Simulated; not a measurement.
# C (Fd-3m): In_C, q = +1, part 2 of 2

One charge state (+1) of a substitutional impurity in C (Fd-3m), run in a cell of 128 host atoms with 1 C taken out and 1 In put in.

Plane-wave PAW DFT, PBEsol; relaxation and single points of a defect supercell at fixed charge in a uniform background.

So far: The starting structure; Relaxation, PBEsol.

## Step 2: Relaxation, PBEsol (continued)

Level of this step: plane-wave PAW DFT, PBEsol; relaxation of all atoms of a defect supercell at fixed charge in a uniform background; PAW set soft_1.

The steps of the relaxation:

```
step  energy less that of the first step (eV)  largest force component (eV/Å)
   1                                   0.0000                         23.2811
   2                                 -21.1159                          8.9748
   3                                 -28.2348                          1.5793
   4                                 -28.3583                          0.9299
   5                                 -28.4557                          0.2196
   6                                 -28.4628                          0.1126
   7                                 -28.4487                          0.3793
   8                                 -28.4638                          0.0467
   9                                 -28.4639                          0.0094
```

Relaxation step 7 was tried and not accepted.

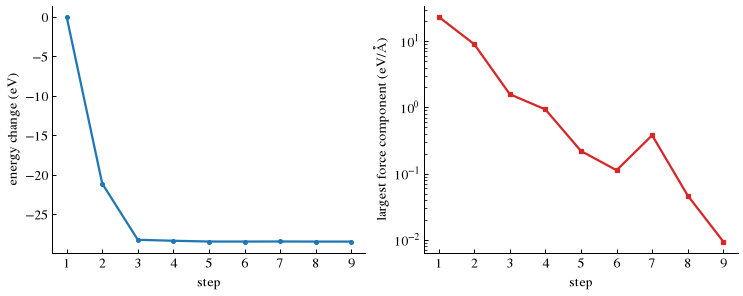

Energy and largest force along the relaxation.

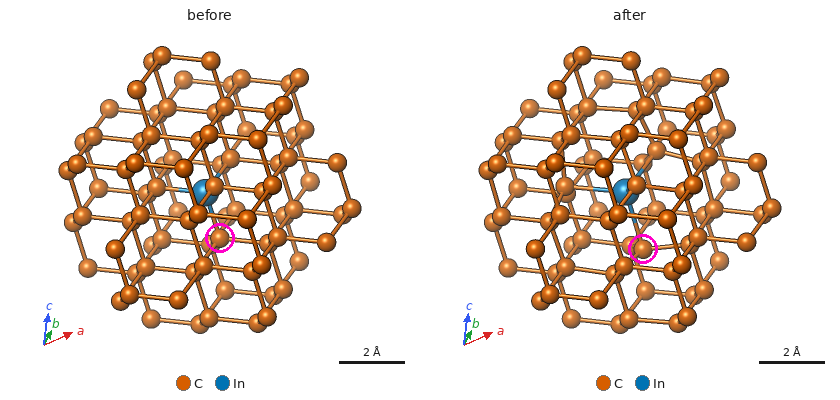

Before and after: the atoms that start within 5 Å of the centre. C84, which moves most, is ringed if it is among them.

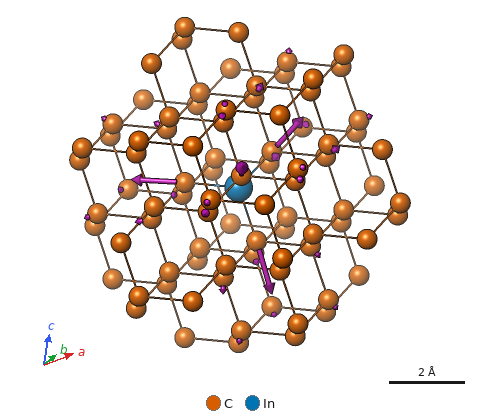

Displacements in the relaxation from the typed sites near the centre, exaggerated, the mean shift taken out; the longest in the cell stands for 0.37 Å.

The atoms that moved most (Å, from the sites as typed, ahead of the random displacement, the mean shift of all atoms taken out):

```
atom      dx      dy      dz  length
 C84  -0.223  -0.222   0.198   0.372
 C54   0.198  -0.222  -0.222   0.372
 C78  -0.222   0.198  -0.222   0.371
 C86   0.206   0.207   0.206   0.357
 C87   0.056   0.056   0.032   0.085
 C93   0.055   0.032   0.055   0.085
C117   0.032   0.056   0.055   0.085
 C83  -0.048  -0.048   0.013   0.069
```

The largest force component ends at 0.0094 eV/Å, within the tolerance of 0.02 eV/Å. The energy fell by 28.46 eV, counted from the randomly displaced start.

Neighbours of In85 at the end:

```
atom  distance (Å)
 C86         1.875
 C84         1.917
 C54         1.917
 C78         1.918
 C91         2.564
 C61         2.564
C115         2.565
 C55         2.565
C109         2.566
 C79         2.566
 C93         2.573
C117         2.574
 C87         2.575
 C53         2.598
 C83         2.598
 C77         2.598
```

## Step 3: Levels and charges at this geometry

The relaxed structure is kept and the sampling changed to a 2×2×2 shifted mesh. This run also reports how far each state near the gap is spread, and the spin density at the nuclei.

The sampling is now a 2×2×2 shifted mesh.

qp1_M2.point/input.yaml

```yaml
crystal:
  checkpoint: "../qp1_M2.relax.run"
  host: checkpoint
total_charge: 1
basis:
  ecutwfc: 420
  xc_grid: 2
hamiltonian:
  xc: pbesol
  pseudopotentials: { kind: paw, paw: { folder: soft_1 }, xc_functional: pbe }
kpoints:
  mp_grid: { grid: [2, 2, 2], shift: [0.5, 0.5, 0.5] }
magnetization:
  spin_polarized: true
  initial_magnetization: 2
  spin_locking: { lock_magnetization: hard }
scf:
  occupations: { method: fermi_dirac, width: 0.01 }
  max_iter: 80
output:
  forces: true
  eigenvalues: true
  charged_corrections:
    epsilon: 5.87
    static_epsilon: 5.87
    defect_position: [0.5, 0.5, 0.5]
  eigenstates: { localisation: true }
  populations: true
  efg: {}
  band_densities: [{ bands: [v1, v1] }, { bands: [c1, c1] }]
  write_density: true
  write_potential: true
  volumetric_format: npy
checkpoint:
  read: "../qp1_M2.relax.run"
  write: "../qp1_M2.point.run"
  compress: false
  write_wavefunctions: false
  write_every: 100000
```

Run with:

```sh
> dft run input.yaml --threads 4 --pin off --max-ram 7536MiB --backend cpu --events-out ev --progress --plain --runs-dir out
```

Numbers of over 12 decimals in the logs are rounded to 6 here.

Log:

```text
[...]
crystal.checkpoint: the structure is that of <dir>, a `relax` run, at its step 9: its result, under pbesol at a charge of 1 e; 128 atoms read, 0 with a starting moment; crystal.structure_sha256 for this input is
In: output.efg is read without spin–orbit coupling, which moves field gradients at and beside such atoms by some per cent and up to a factor of two; PAW files take it under magnetization.noncollinear and magnetization.spin_orbit
[...]
Crystal: 128 atoms, lattice volume = 718.100 Å³
Basis set: ecut = 420 eV, 14163 PW (Γ), exchange–correlation on 144×144×144 points (8 copies of the dense FFT grid, shifted against one another)
Bands: 389, of which v1, the nominal top of the filled ones, is band 260 counted from 1 (259 counted from 0)
Symmetry: 1 space group operations
[...]
k-points: 4 of 8 (time reversal used)
[...]
Stability of the state it starts from, as read at its close in the collinear treatment: not read negative (Ritz values of 1 − χ₀K, real part plus size of imaginary part, from 0.99 to 2.3, by its mixing steps under no symmetry); [...]
Starting moments: Σ|m| = 2 μB on 128 of 128 sites; this step starts from the density that it was given
[...]
iter 1 solved again at ethr=1.02e-4 eV; its pass at ethr=3.10e-3 eV (dr2=5.32e-1 eV) is discarded
[...]
SCF iter   9: F=-36851.864959 eV  HF=-36851.864959 eV  |F-HF|=4.37e-11  |Δ(HF+E_count)|=  8.00e-11  Δρ=1.22e-7 (↑1.22e-7 ↓1.11e-7)  dr2=1.73e-10  dr2_m=4.53e-11  M=2.000 μB ∫|m|=2.068 μB  ethr=1.00e-12  ⟨swp⟩=7.0  Hψ=12134  notcnv=0
SCF 1 converged in 9 iterations: F = -36851.864959 eV  dr2 = 1.73e-10
[...]
SCF converged after 9 iterations
[...]
Magnetization: 2.0000 μB (261.0000 up, 259.0000 down)
Absolute magnetization: 2.0706 μB (∫|ρ↑−ρ↓|, with the PAW one-centre terms)
[...]
Per-site moments (μB) at R_I (Å): [(7.365305999262051e-5, 0.634021), (0.00100952, 0.633811), (9.507969838787336e-5, 0.633392), [... 125 left out ...]
Free energy (F): -36851.864959 eV
[...]
Internal energy: -36851.864947 eV  (E = F + TS)
E sigma→0 (E₀):  -36851.864953 eV
Entropy (-TS):   -0.000012 eV (-0.000 meV/atom)
Fermi energy:    14.392057 (↑ 16.284914, ↓ 14.286885) eV
[...]
--- Forces (eV/Å), atoms counted from 1 ---
  atom   1  C      0.03696336     0.03575191     0.03627881
  atom   2  C     -0.03232883    -0.03153389    -0.03072436
  [... 51 atoms left out ...]
  atom  54  C      0.22540736     0.40692958     0.40653213
  atom  55  C      0.07801590    -0.26007126    -0.14390529
  [... 22 atoms left out ...]
  atom  78  C      0.40052392     0.21985429     0.39748939
  atom  79  C     -0.25345289     0.07927250    -0.14212973
  [... 4 atoms left out ...]
  atom  84  C      0.41242136     0.40567929     0.23561630
  atom  85  In    -0.53880235    -0.52574662    -0.54572869
  atom  86  C      0.68873645     0.68714257     0.70356109
  [... 4 atoms left out ...]
  atom  91  C     -0.25919774    -0.14208523     0.07679164
  [... 17 atoms left out ...]
  atom 109  C     -0.14141065     0.07671151    -0.25011749
  [... 5 atoms left out ...]
  atom 115  C     -0.14180249    -0.25679472     0.07638562
  [... 13 atoms left out ...]
  max |Σ_I F_I| component: 3.29e-6 eV/Å
--- PAW observables at the nuclei: V_zz in 10²¹ V/m², potentials from the cell's mean, atoms counted from 1 ---
  [... 106 lines on atoms farther from the defect left out ...]
  atom  54  C  V_zz =    -1.604058   η = 0.1469   by run symmetry: allowed
            electrostatic potential = -420.490545 V   contact ρ = 860.240459 e/Å³   contact ρ_s (e/Å³): all electrons +0.095657, valence +0.334054
  atom  55  C  V_zz =    -0.298525   η = 0.9035   by run symmetry: allowed
[...]
atom  78  C  V_zz =    -1.600682   η = 0.1443   by run symmetry: allowed
[...]
atom  79  C  V_zz =    -0.298314   η = 0.8938   by run symmetry: allowed
[...]
atom  84  C  V_zz =    -1.611025   η = 0.1490   by run symmetry: allowed
[...]
atom  85  In V_zz =   -11.341798   η = 0.0106   by run symmetry: allowed
[...]
atom  86  C  V_zz =    -2.150771   η = 0.0033   by run symmetry: allowed
[...]
atom  91  C  V_zz =    -0.299937   η = 0.8972   by run symmetry: allowed
[...]
atom 109  C  V_zz =    -0.299358   η = 0.8876   by run symmetry: allowed
[...]
atom 115  C  V_zz =    -0.299993   η = 0.8974   by run symmetry: allowed
[...]
--- Charged-cell corrections in eV (Makov–Payne, q = +1.000 e, ε = 5.870) ---
[...]
E_corr1          = +0.395605  (monopole, q²α_M/2εL)
[...]
--- Band table (eV; the first three rows and the last of 8) ---
[...]
[... further k-points left out ...]
--- Löwdin populations: 128 sites ---
  site symbol       q [e]    m [muB]
     0      C      3.9822    -0.0000
     1      C      3.9817     0.0017
  [... 51 atoms left out ...]
    53      C      4.1869     0.2861
    54      C      3.9784     0.0083
  [... 22 atoms left out ...]
    77      C      4.1869     0.2862
    78      C      3.9783     0.0083
  [... 4 atoms left out ...]
    83      C      4.1872     0.2854
    84     In     11.9090     0.1560
    85      C      4.2216     0.2053
  [... 4 atoms left out ...]
    90      C      3.9784     0.0083
  [... 17 atoms left out ...]
   108      C      3.9783     0.0083
  [... 5 atoms left out ...]
   114      C      3.9784     0.0083
  [... 13 atoms left out ...]
  spilling = 0.003340 (of n_electrons = 520.000000)
--- Band densities, each state counted as filled ---
  window                                       electrons  max residual (eV)  cut levels
  bands: [v1, v1]                    1.000000 + 1.000000             2.6e-4           2
  bands: [c1, c1]                    1.000000 + 1.000000             3.3e-4           2
```

Wall time 5.3 min (4 threads of Arm Neoverse V1, shared host); peak memory 5.6 GiB.

Under PBEsol at a 2×2×2 shifted mesh the largest force component on this structure is 0.70 eV/Å, so it isn't at rest in these settings.

States next to the filling edge at the first k-point, on the run's own zero (eigenstates.tsv). The participation number counts the atoms that a state is spread over, of 128; bands count from 0.

```csv
spin,band,energy (eV),occupation,participation,largest share on,share
down,253,12.527,1.00,112.0,C16,0.02
down,254,12.527,1.00,112.0,C10,0.02
down,255,12.936,1.00,105.0,C86,0.02
down,256,13.395,1.00,103.8,C84,0.03
down,257,13.395,1.00,103.8,C78,0.03
down,258,14.204,1.00,10.2,C86,0.27
down,259,14.778,0.00,12.0,C54,0.23
down,260,14.779,0.00,12.0,C78,0.22
down,261,18.325,0.00,110.2,C83,0.02
down,262,18.326,0.00,110.3,C77,0.02
down,263,18.354,0.00,115.6,C128,0.02
up,255,12.900,1.00,98.6,C86,0.03
up,256,13.331,1.00,90.8,C84,0.05
up,257,13.332,1.00,90.7,C78,0.04
up,258,13.898,1.00,11.8,C86,0.25
up,259,14.403,1.00,15.1,C54,0.18
up,260,14.403,1.00,15.1,C84,0.21
up,261,18.307,0.00,109.7,C83,0.02
up,262,18.308,0.00,109.7,C77,0.02
up,263,18.320,0.00,113.7,In85,0.02
up,264,18.410,0.00,116.2,C119,0.01
up,265,18.411,0.00,116.2,C88,0.01
```

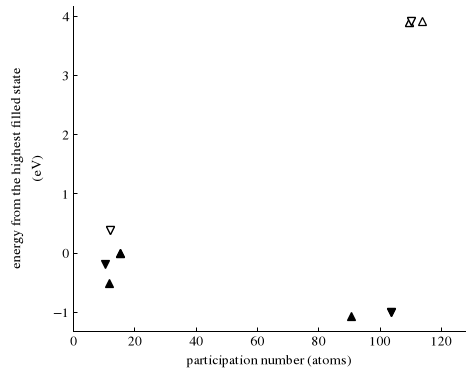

States next to the filling edge at the first k-point: energy against spread. Filled marks are occupied, open marks empty; triangles up and down are the spins.

Under PBEsol at the first k-point of a 2×2×2 shifted mesh, the highest filled state is spin up, spread over 15 of 128 atoms, and the lowest empty one, 0.38 eV above it, is spin down, spread over 12 of 128 atoms.

Valence electrons by atom (Löwdin), nearest atoms first, with the excess over far atoms of the same element, which can also hold differences between inequivalent host sites (the log counts sites from 0):

```
atom  distance from the centre (Å)  electrons  excess
In85                          0.02     11.909       -
 C86                          1.89      4.222   0.240
 C78                          1.91      4.187   0.205
 C84                          1.91      4.187   0.205
 C54                          1.92      4.187   0.205
C109                          2.56      3.978  -0.003
 C79                          2.56      3.978  -0.003
C115                          2.56      3.978  -0.003
```

The largest moments in the atoms' spheres: C78 0.13, C54 0.13, C84 0.13, C86 0.09, In85 0.07, C24 0.02 μB.

Contact couplings A = (2/3) μ0 ge μB gN μN ρs / (2S h), for each element's most abundant magnetic isotope:

```csv
atom,isotope,distance from the centre (Å),contact spin density (e/Å³),A (MHz)
In85,115In,0.02,-2.49,-182.0
C54,13C,1.92,0.0957,8.0
C84,13C,1.91,0.0954,7.9
C78,13C,1.91,0.0953,7.9
C70,13C,3.92,0.0776,6.5
C22,13C,3.92,0.0775,6.5
C82,13C,3.92,0.0772,6.4
C72,13C,3.91,0.0724,6.0
C24,13C,3.92,0.0724,6.0
C30,13C,3.92,0.0724,6.0
```

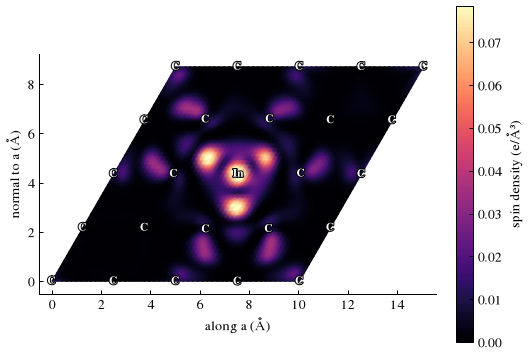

Spin density in the ac plane at fractional y = 0.500, through the centre, with atoms of C and In within 0.45 Å of it.

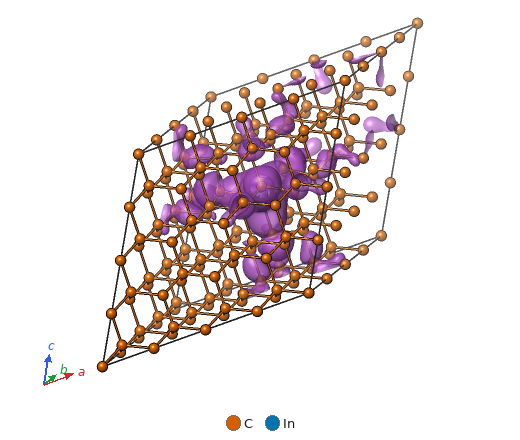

Surface of spin density = 0.011 e/Å³, which holds about 70 % of the integral of its size. Bonds to atoms that aren't drawn are left out.

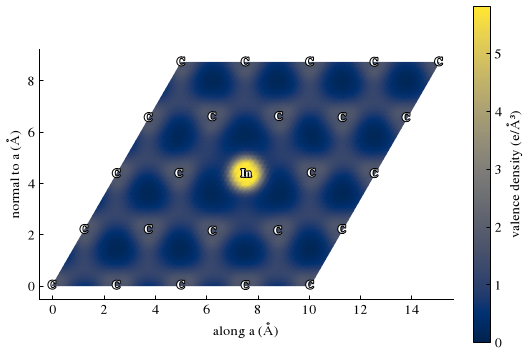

Valence density in the ac plane at fractional y = 0.500, through the centre, with atoms of C and In within 0.45 Å of it. It is the smooth field of the valence electrons, not physical close to the nuclei.

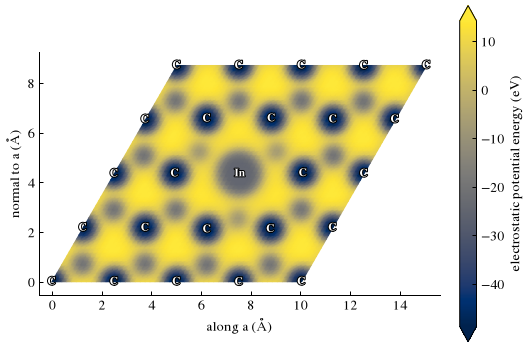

Electrostatic potential energy in the ac plane at fractional y = 0.500, through the centre, with atoms of C and In within 0.45 Å of it. With pseudopotentials it is smooth inside the atoms' cores, unlike the true potential.

From the caveats of place-levels on the PBEsol run of this state at a 2×2×2 shifted mesh, each cut to its opening words:

- charge +1 (2 μB): its moments are held at its close (magnetization.spin_locking), by a field of 0.011 eV a Bohr magneton, and its energy and levels are of the state that this [...]

## Step 4: Summary of results

```yaml
charge: +1
total_moment: 2.00 μB, locked in the input
energy_gained_in_the_first_finished_relaxation_of_this_state_as_set_up: 28.46 eV, from the randomly displaced start
largest_displacement_from_the_ideal_sites: 0.37 Å
neighbours_of_in85: C 1.87, C 1.92, C 1.92, C 1.92, C 2.56, C 2.56, C 2.56, C 2.57, C 2.57, C 2.57, C 2.57, C 2.57, C 2.57, C 2.60 Å
correction_by_place_levels_image_charge_and_alignment_pbesol: 0.66 eV
move_of_in85_off_its_site: 0.02 Å
highest_filled_state_at_the_first_k_point: spin up, spread over 15 of 128 atoms
lowest_empty_state_at_the_first_k_point: 0.38 eV above it, spin down, spread over 12 of 128 atoms
```

At charge +1 the cell relaxes by 28.46 eV from its start (a figure that depends in part on that start) in its first finished relaxation; after the last one (PBEsol) atoms stand up to 0.37 Å from the ideal sites; at the first k-point the highest filled state is spread over 15 of 128 atoms and the lowest empty one lies 0.38 eV above it. place-levels (PBEsol) holds charge +1 at 2 μB (lowest) and 0 μB (0.05 eV over the lowest), and puts (+1/0) at 0.36 eV above the valence top, with a gap of 4.02 eV. The energy fell by 28.464 eV from the randomly displaced start; against the sites as typed, C84 ends farthest off, by 0.37 Å, once the mean shift is taken out. Against a neutral run at the same places, place-levels reads the difference in charge as narrow (1.25 Å where it is widest against the cell, wide from 1.42 Å); the carrier so read can be that of either run. What this leaves open: PBEsol makes the gap too small and tends to spread out bound carriers; spin–orbit coupling, which can matter with heavy atoms, is left out; force components of up to 0.70 eV/Å remain in a run at the final settings.

[Logs are printed without paths, hosts, clocks, repeated set-up lines and the standing remarks that a program may print on its own settings, such as how far it seeks lower states.]

[Hosts, paths, dates, database ids (printed as entryN), source tags and the programs' standing remarks are cut or masked in the printed files.]

[A defect's name tells the site on which it was built; relaxed atoms can leave that site.]

[For some hosts the program warned that the k-mesh of the response run may be too coarse for force constants and the static dielectric constant; such warnings are not shown here.]
